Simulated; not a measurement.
# 1T-CdBr₂ trilayer: projected density of states

1T-CdBr₂ trilayer; a = 3.847 Å in the plane. An LDA calculation by the program (a plane-wave cutoff of 420 eV and 12 × 12 × 1 k-points). The curves are smoothed (Gaussian, σ = 0.1 eV). Zero is the top of the valence band. Much of the empty weight without a curve is what the projection leaves unassigned; the run counts them as Cd 5p, though other empty shells have a part in them.

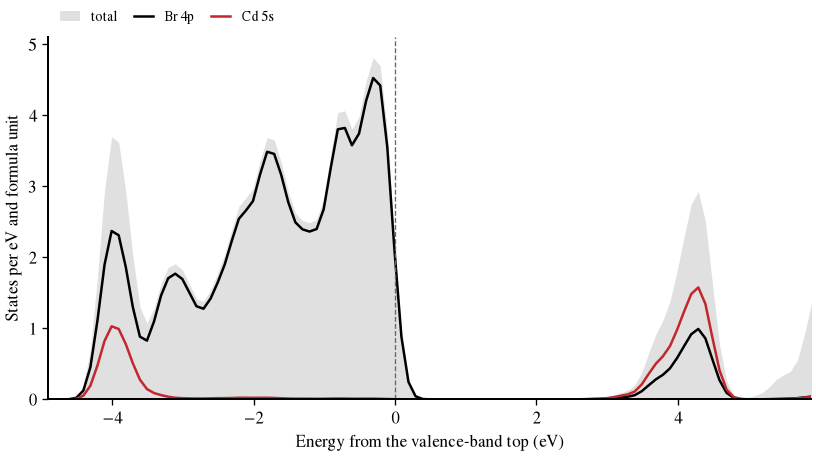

**Where in the plot is the highest peak of filled states, and what makes it?** Near −0.3 eV; nearly all Br 4p (94 %).

**What are the highest filled states made of?** Nearly all Br 4p (94 %), counted over the uppermost 1 eV.

**What are the lowest empty states made of?** A mix of Cd 5s (54 %) and Br 4p (32 %), counted over 1.5 eV from the edge.

LDA as a rule gives too small a gap.

Cost of the run (SCF, states at listed k-points, fields at the nuclei and DOS, LDA, CdBr2, 9 atoms, k-mesh 12×12×1, cutoff 420 eV): 49 s of wall time on 2 threads of Arm Neoverse V1, shared host.
